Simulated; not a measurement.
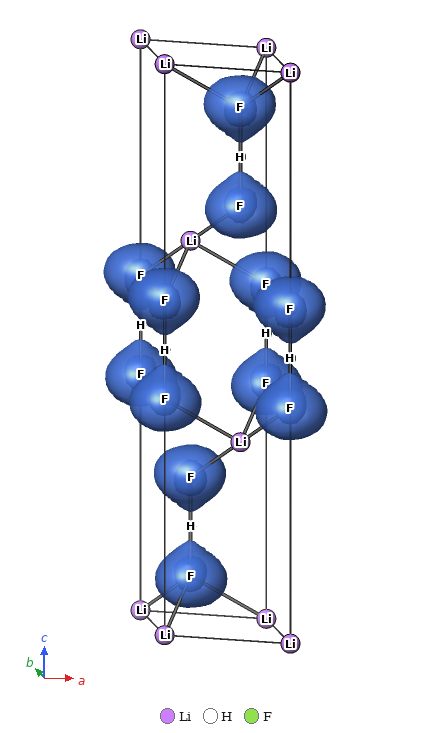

LiHF$_{2}$. Isosurface of the electron localisation function at 0.75 (blue), seen slightly off an axis. Only the valence region is drawn (cores and ρ < 0.01 e/Å³ removed). Sticks mark near contacts.

Space group R-3m; a structure from a database of computed crystals, not necessarily the ambient phase; computed pressure about −2 GPa in this cell.

Level of theory: DFT, r2SCAN, PAW with the program's default frozen-core files, scalar-relativistic; relaxation of cell and atoms.

In a PAW calculation such maps are meaningful between the atoms, not at the nuclei.

### Describe the localisation domains.

The ELF exceeds this value in six regions on F in which the atom's valence shell and bonds are merged, counted in one cell of 12 atoms. Any copies at cell faces, edges or corners count once.

Values along the shortest contacts:
F–H (1.14 Å): the ELF peaks at about 0.80 between the atoms. Li–F (2.04 Å): the ELF peaks at about 0.85 in the valence shell of F, 0.6 Å from its nucleus, and falls to about 0 next to Li (a largely ionic contact).

Run time: a run of the r2SCAN relaxation behind this (4 atoms in its input) took 24 s of wall time on one thread of Intel Xeon Platinum 8488C (Sapphire Rapids), with a peak memory of 0.5 GiB. The host was shared, so the time is rough. The program was a development build.
